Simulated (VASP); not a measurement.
# AlN: single-point calculation (part 1 of 2)

- system: AlN (Fm-3m, 54 atoms in the cell)
- method: Kohn-Sham DFT of a periodic cell, PBE, VASP PAW PBE potentials, recommended, no spin polarisation (VASP 6.6.1)

The structure derives from a Materials Project entry. It belongs to a series of runs on one base structure; here: grid = ENCUT=400 dk=1.6 cell=3x3x3 ISMEAR=0 SIGMA=0.05 LREAL=Auto EDIFF=1e-06.

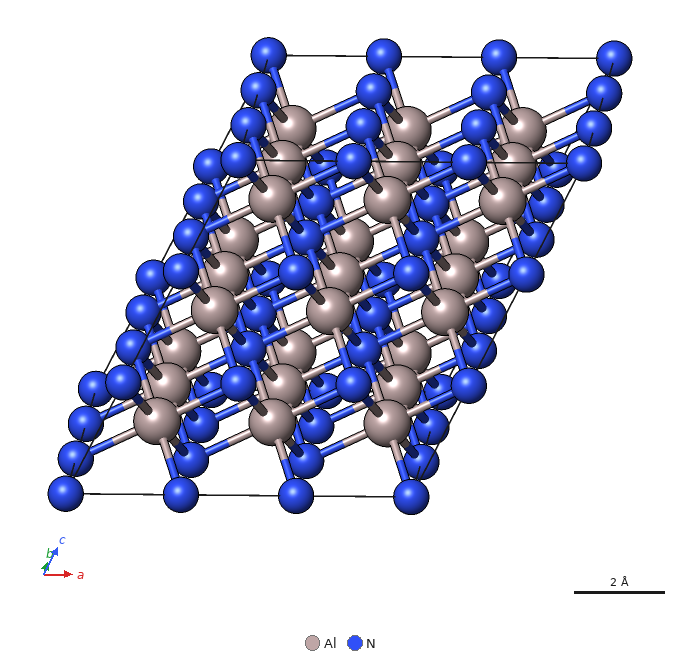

Fig. 1: The input geometry (ball-and-stick view of the cell of the calculation, seen at an oblique angle). Near neighbours in the crystal (not all of them lie inside the picture): Al has 6 N at 2.03 Å; N has 6 Al at 2.03 Å.

**INCAR**
```
SYSTEM = AlN
PREC     = Accurate       ! precision mode
ENCUT    = 400            ! plane-wave cutoff, eV
EDIFF    = 1E-6           ! SCF threshold, eV
ISMEAR   = 0              ! smearing method
SIGMA    = 0.05           ! smearing width, eV
LREAL    = Auto         
LASPH    = .TRUE.         ! aspherical terms in the spheres
NELM     = 120            ! most SCF steps
ALGO     = Fast           ! electronic algorithm
ISIF     = 2              ! what is computed and relaxed
LWAVE    = .FALSE.        ! write WAVECAR
LCHARG   = .FALSE.        ! write CHGCAR
GGA      = PE             ! functional
NBANDS   = 126            ! bands
```

**KPOINTS**
```
Automatic mesh
0
G
  1 1 1
  0 0 0
```

**POSCAR**
```
AlN
1.0
    0.0000000000      6.1035540000      6.1035540000
    6.1035540000      0.0000000000      6.1035540000
    6.1035540000      6.1035540000      0.0000000000
Al N
27 27
Direct
    0.1666666667      0.1666666667      0.1666666667
    0.1666666667      0.1666666667      0.5000000000
    0.1666666667      0.1666666667      0.8333333333
    0.1666666667      0.5000000000      0.1666666667
    0.1666666667      0.5000000000      0.5000000000
    0.1666666667      0.5000000000      0.8333333333
    0.1666666667      0.8333333333      0.1666666667
    0.1666666667      0.8333333333      0.5000000000
    0.1666666667      0.8333333333      0.8333333333
    0.5000000000      0.1666666667      0.1666666667
    0.5000000000      0.1666666667      0.5000000000
    0.5000000000      0.1666666667      0.8333333333
    0.5000000000      0.5000000000      0.1666666667
    0.5000000000      0.5000000000      0.5000000000
    0.5000000000      0.5000000000      0.8333333333
    0.5000000000      0.8333333333      0.1666666667
    0.5000000000      0.8333333333      0.5000000000
    0.5000000000      0.8333333333      0.8333333333
    0.8333333333      0.1666666667      0.1666666667
    0.8333333333      0.1666666667      0.5000000000
    0.8333333333      0.1666666667      0.8333333333
    0.8333333333      0.5000000000      0.1666666667
    0.8333333333      0.5000000000      0.5000000000
    0.8333333333      0.5000000000      0.8333333333
    0.8333333333      0.8333333333      0.1666666667
    0.8333333333      0.8333333333      0.5000000000
    0.8333333333      0.8333333333      0.8333333333
    0.0000000000      0.0000000000      0.0000000000
    0.0000000000      0.0000000000      0.3333333333
    0.0000000000      0.0000000000      0.6666666667
    0.0000000000      0.3333333333      0.0000000000
    0.0000000000      0.3333333333      0.3333333333
    0.0000000000      0.3333333333      0.6666666667
    0.0000000000      0.6666666667      0.0000000000
    0.0000000000      0.6666666667      0.3333333333
    0.0000000000      0.6666666667      0.6666666667
    0.3333333333      0.0000000000      0.0000000000
    0.3333333333      0.0000000000      0.3333333333
    0.3333333333      0.0000000000      0.6666666667
    0.3333333333      0.3333333333      0.0000000000
    0.3333333333      0.3333333333      0.3333333333
    0.3333333333      0.3333333333      0.6666666667
    0.3333333333      0.6666666667      0.0000000000
    0.3333333333      0.6666666667      0.3333333333
    0.3333333333      0.6666666667      0.6666666667
    0.6666666667      0.0000000000      0.0000000000
    0.6666666667      0.0000000000      0.3333333333
    0.6666666667      0.0000000000      0.6666666667
    0.6666666667      0.3333333333      0.0000000000
    0.6666666667      0.3333333333      0.3333333333
    0.6666666667      0.3333333333      0.6666666667
    0.6666666667      0.6666666667      0.0000000000
    0.6666666667      0.6666666667      0.3333333333
    0.6666666667      0.6666666667      0.6666666667
```

Hardware: 1 thread of Intel Xeon (Granite Rapids), 64 GiB of memory available, shared host.

Launch command:
```bash
cat potpaw_PBE.64/Al/POTCAR potpaw_PBE.64/N/POTCAR > POTCAR
mpirun -np 1 vasp_std > vasp.out
```

**OSZICAR**
```
N       E                     dE             d eps       ncg     rms          rms(c)
DAV:   1     0.855874398095E+03    0.85587E+03   -0.90613E+04   252   0.129E+03
DAV:   2    -0.359525912631E+03   -0.12154E+04   -0.11930E+04   328   0.269E+02
DAV:   3    -0.432912169662E+03   -0.73386E+02   -0.73173E+02   272   0.732E+01
DAV:   4    -0.434177557949E+03   -0.12654E+01   -0.12621E+01   304   0.944E+00
DAV:   5    -0.434198540189E+03   -0.20982E-01   -0.20963E-01   296   0.123E+00    0.405E+01
RMM:   6    -0.381933183059E+03    0.52265E+02   -0.21280E+02   274   0.327E+01    0.147E+01
RMM:   7    -0.382592004720E+03   -0.65882E+00   -0.30416E+01   286   0.149E+01    0.101E+01
RMM:   8    -0.382521021948E+03    0.70983E-01   -0.14183E+00   264   0.421E+00    0.994E-01
RMM:   9    -0.382503641269E+03    0.17381E-01   -0.14885E-01   280   0.116E+00    0.819E-01
RMM:  10    -0.382534185710E+03   -0.30544E-01   -0.96532E-02   283   0.803E-01    0.224E+00
RMM:  11    -0.382504828290E+03    0.29357E-01   -0.15014E-01   286   0.946E-01    0.316E-01
RMM:  12    -0.382506567348E+03   -0.17391E-02   -0.18644E-02   288   0.412E-01    0.922E-02
RMM:  13    -0.382506696043E+03   -0.12870E-03   -0.15528E-03   288   0.118E-01    0.113E-01
RMM:  14    -0.382507604657E+03   -0.90861E-03   -0.29985E-03   288   0.120E-01    0.225E-01
RMM:  15    -0.382506488838E+03    0.11158E-02   -0.36505E-03   286   0.146E-01    0.664E-02
RMM:  16    -0.382506546018E+03   -0.57180E-04   -0.22262E-03   288   0.112E-01    0.562E-02
RMM:  17    -0.382506482919E+03    0.63099E-04   -0.25214E-04   288   0.420E-02    0.211E-02
RMM:  18    -0.382506492239E+03   -0.93194E-05   -0.11470E-05   287   0.125E-02    0.243E-02
RMM:  19    -0.382506492705E+03   -0.46645E-06   -0.67828E-07   180   0.270E-03
   1 F= -.38250649E+03 E0= -.38250649E+03  d E =-.203184E-12
```

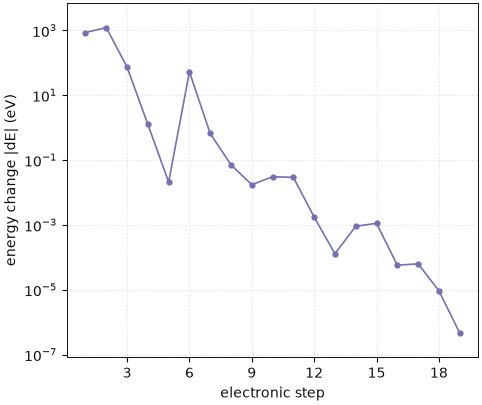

Fig. 2: Convergence of the self-consistent field: energy change |dE| against the electronic step. It takes 19 electronic steps. The density is held fixed in the first few steps, and dE rises again when its update begins.

**Parts of OUTCAR**
```
SYSTEM = AlN
   PREC = Accurate
   ENCUT = 400
   EDIFF = 1E-6
   ISMEAR = 0
   LREAL = Auto
   LASPH = .TRUE.
   NELM = 120
   ISIF = 2
   GGA = PE

 Found      1 irreducible k-points:

 Following reciprocal coordinates:
            Coordinates               Weight
  0.000000  0.000000  0.000000      1.000000
   k-points           NKPTS =      1   k-points in BZ     NKDIM =      1   number of bands    NBANDS=    126
   number of dos      NEDOS =    301   number of ions     NIONS =     54
   total plane-waves  NPLWV = 175616
   dimension x,y,z NGX =    56 NGY =   56 NGZ =   56
   dimension x,y,z NGXF=   112 NGYF=  112 NGZF=  112
   ions per type =              27  27
   NGX,Y,Z   is equivalent  to a cutoff of  10.79, 10.79, 10.79 a.u.
   NGXF,Y,Z  is equivalent  to a cutoff of  21.57, 21.57, 21.57 a.u.
 SYSTEM =  AlN
   PREC   = accura    normal or accurate (medium, high low for compatibility)
   ISTART =      0    job   : 0-new  1-cont  2-samecut
   ICHARG =      2    charge: 1-file 2-atom 10-const
   ISPIN  =      1    spin polarized calculation?
   LNONCOLLINEAR =      F non collinear calculations
   LSORBIT =      F    spin-orbit coupling
   LASPH  =      T    aspherical Exc in radial PAW
   ENCUT  =  400.0 eV  29.40 Ry    5.42 a.u.  14.08 14.08 14.08*2*pi/ulx,y,z
   NELM   =    120;   NELMIN=  2; NELMDL= -5     # of ELM steps
   EDIFF  = 0.1E-05   stopping-criterion for ELM
   LREAL  =      T    real-space projection
   EDIFFG = 0.1E-04   stopping-criterion for IOM
   NSW    =      0    number of steps for IOM
   IBRION =     -1    ionic relax: 0-MD 1-quasi-New 2-CG
   NFREE  =      0    steps in history (QN), initial steepest desc. (CG)
   ISIF   =      2    stress and relaxation
   ISYM   =      2    0-nonsym 1-usesym 2-fastsym
   POTIM  = 0.5000    time-step for ionic-motion
   TEBEG  =    0.0;   TEEND  =   0.0 temperature during run
   PSTRESS=    0.0 pullay stress
   NELECT =     216.0000    total number of electrons
   NUPDOWN=      -1.0000    fix difference up-down
   EMIN   =  10.00;   EMAX   =-10.00  energy-range for DOS
   EFERMI =   0.00;   METHOD = LEGACY
   ISMEAR =     0;   SIGMA  =   0.05  broadening in eV -4-tet -1-fermi 0-gaus
   EFERMI_NEDOS =   21; number of points for ismear=-14 and -15
   IALGO  =     68    algorithm
   IMIX   =      4    mixing-type and parameters
     AMIX     =   0.40;   BMIX     =  1.00
     AMIX_MAG =   1.60;   BMIX_MAG =  1.00
  volume/ion in A,a.u.               =       8.42        56.83
  Fermi-wavevector in a.u.,A,eV,Ry     =   1.277321  2.413786 22.198561  1.631548
  Thomas-Fermi vector in A             =   2.409927
   LORBIT       =      0    0 simple, 1 ext, 2 COOP (PROOUT), +10 PAW based schemes
   GGA     = PE    functional components
   LHFCALC =     F    Hartree Fock is set to
   AEXX    =    0.0000 exact exchange contribution
   IVDW    =     0    specifies the selected vdW correction
   LEPSILON=     F    determine dielectric tensor
   LRPA    =     F    only Hartree local field effects (RPA)
 non-spin polarized calculation
 RMM-DIIS sequential band-by-band and
 Gauss-broadening in eV      SIGMA  =   0.05
  energy-cutoff  :      400.00
  volume of cell :      454.76
 maximum number of plane-waves:      8363
   NGX = 29   NGY = 29   NGZ = 29

 number of electron     216.0000000 magnetization

 Free energy of the ion-electron system (eV)
  ---------------------------------------------------
  ext. energy  EPLUGINS =         0.00000000
  ---------------------------------------------------
  free energy    TOTEN  =      -382.50649271 eV

  energy without entropy =     -382.50649271  energy(sigma->0) =     -382.50649271

 E-fermi :  10.1580     XC(G=0): -12.1657     alpha+bet :-19.7322

 val. band max:        9.8994032279   @ k =   0.0000   0.0000   0.0000
 cond. band min:      15.2493660231   @ k =   0.0000   0.0000   0.0000
 fundamental gap:      5.3499627952
 Fermi energy:        10.1580297195

 k-point     1 :       0.0000    0.0000    0.0000
  band No.  band energies     occupation
      1      -7.5535      2.00000
      2      -5.5134      2.00000
      3      -5.5134      2.00000
      4      -5.5134      2.00000
      5      -5.5134      2.00000
      6      -5.5134      2.00000
      7      -5.5134      2.00000
      8      -5.5134      2.00000
      9      -5.5134      2.00000
     10      -4.8806      2.00000
     11      -4.8806      2.00000
     12      -4.8806      2.00000
     13      -4.8806      2.00000
     14      -4.8806      2.00000
     15      -4.8806      2.00000
     16      -3.5454      2.00000
     17      -3.5454      2.00000
     18      -3.5454      2.00000
     19      -3.5454      2.00000
     20      -3.5454      2.00000
     21      -3.5454      2.00000
     22      -3.5454      2.00000
     23      -3.5454      2.00000
     24      -3.5454      2.00000
     25      -3.5454      2.00000
     26      -3.5454      2.00000
     27      -3.5454      2.00000
     28       3.6832      2.00000
     29       3.6832      2.00000
     30       3.6832      2.00000
     31       3.6832      2.00000
     32       3.6832      2.00000
     33       3.6832      2.00000
     34       3.6832      2.00000
     35       3.6832      2.00000
     36       3.7408      2.00000
     37       3.7408      2.00000
     38       3.7409      2.00000
     39       3.7409      2.00000
     40       3.7409      2.00000
     41       3.7409      2.00000
     42       3.7409      2.00000
     43       3.7409      2.00000
     44       3.7409      2.00000
     45       3.7409      2.00000
     46       3.7409      2.00000
     47       3.7409      2.00000
     48       4.0469      2.00000
     49       4.0469      2.00000
     50       4.0469      2.00000
     51       4.0469      2.00000
     52       4.0469      2.00000
     53       4.0469      2.00000
     54       4.0469      2.00000
     55       4.0469      2.00000
     56       4.0469      2.00000
     57       4.0469      2.00000
     58       4.0469      2.00000
     59       4.0469      2.00000
     60       4.4631      2.00000
     61       4.4631      2.00000
     62       4.4631      2.00000
     63       4.4631      2.00000
     64       4.4631      2.00000
     65       4.4631      2.00000
     66       7.6533      2.00000
     67       7.6533      2.00000
     68       7.6533      2.00000
     69       7.6533      2.00000
     70       7.6533      2.00000
     71       7.6533      2.00000
     72       7.6533      2.00000
     73       7.6533      2.00000
     74       7.6533      2.00000
     75       7.6533      2.00000
     76       7.6533      2.00000
     77       7.6533      2.00000
     78       7.9702      2.00000
     79       7.9702      2.00000
     80       7.9702      2.00000
     81       7.9702      2.00000
     82       7.9702      2.00000
     83       7.9702      2.00000
     84       7.9702      2.00000
     85       7.9702      2.00000
     86       7.9702      2.00000
     87       7.9702      2.00000
     88       7.9702      2.00000
     89       7.9702      2.00000
     90       9.0777      2.00000
     91       9.0777      2.00000
     92       9.0777      2.00000
     93       9.0777      2.00000
     94       9.0777      2.00000
     95       9.0777      2.00000
     96       9.0777      2.00000
     97       9.0777      2.00000
     98       9.0777      2.00000
     99       9.0777      2.00000
    100       9.0777      2.00000
    101       9.0777      2.00000
    102       9.0777      2.00000
    103       9.0777      2.00000
    104       9.0777      2.00000
    105       9.0777      2.00000
    106       9.8994      2.00000
    107       9.8994      2.00000
    108       9.8994      2.00000
    109      15.2494      0.00000
    110      15.8014      0.00000
    111      15.8020      0.00000
    112      15.8025      0.00000
    113      15.8059      0.00000
    114      15.8129      0.00000
    115      15.8605      0.00000
    116      16.0494      0.00000
    117      16.0616      0.00000
    118      16.0805      0.00000
    119      16.1440      0.00000
    120      16.1770      0.00000
 [bands above 120 left out]
```
